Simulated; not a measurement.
# ε₂ of SnS by PBE, LDA and r²SCAN

SnS, orthorhombic, space group Pnma (No. 62), with a = 11.200 Å, b = 3.987 Å and c = 4.334 Å. The same cell was run with PBE, LDA and r²SCAN on 2 × 6 × 6 k-points, from independent transitions between the bands. The plot shows ε₂ for a field along the crystal's 4.33 Å period.

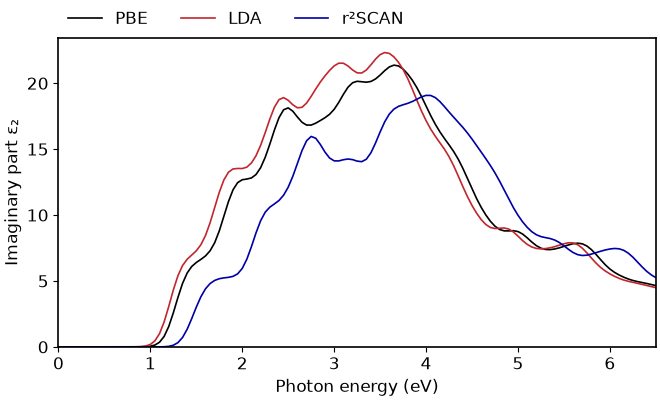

| functional | smallest vertical gap (eV) | ε∞, field along the crystal's 4.33 Å period |
| --- | --- | --- |
| PBE | 0.98 | 15.42 |
| LDA | 0.93 | 16.45 |
| r²SCAN | 1.27 | 13.00 |

r²SCAN opens the widest vertical gap, 1.27 eV, 0.34 eV more than LDA, and has the lowest ε∞. Small bumps can be left over from the k-mesh. Local fields are left out. All of these functionals as a rule give too small a gap. Spin–orbit coupling, sizeable for Sn, isn't included.

Values given without a source come from calculations.

Run times and hardware (SCF and optical response, SnS, 8 atoms, k-mesh 2×6×5, dense mesh 2×6×6), all on 4 threads of Arm Neoverse V2, shared host:

| level | cutoff | wall time |
| --- | --- | --- |
| PBE | 420 eV | 94 s |
| LDA | 420 eV | 95 s |
| r2SCAN | 500 eV | 2.5 min |
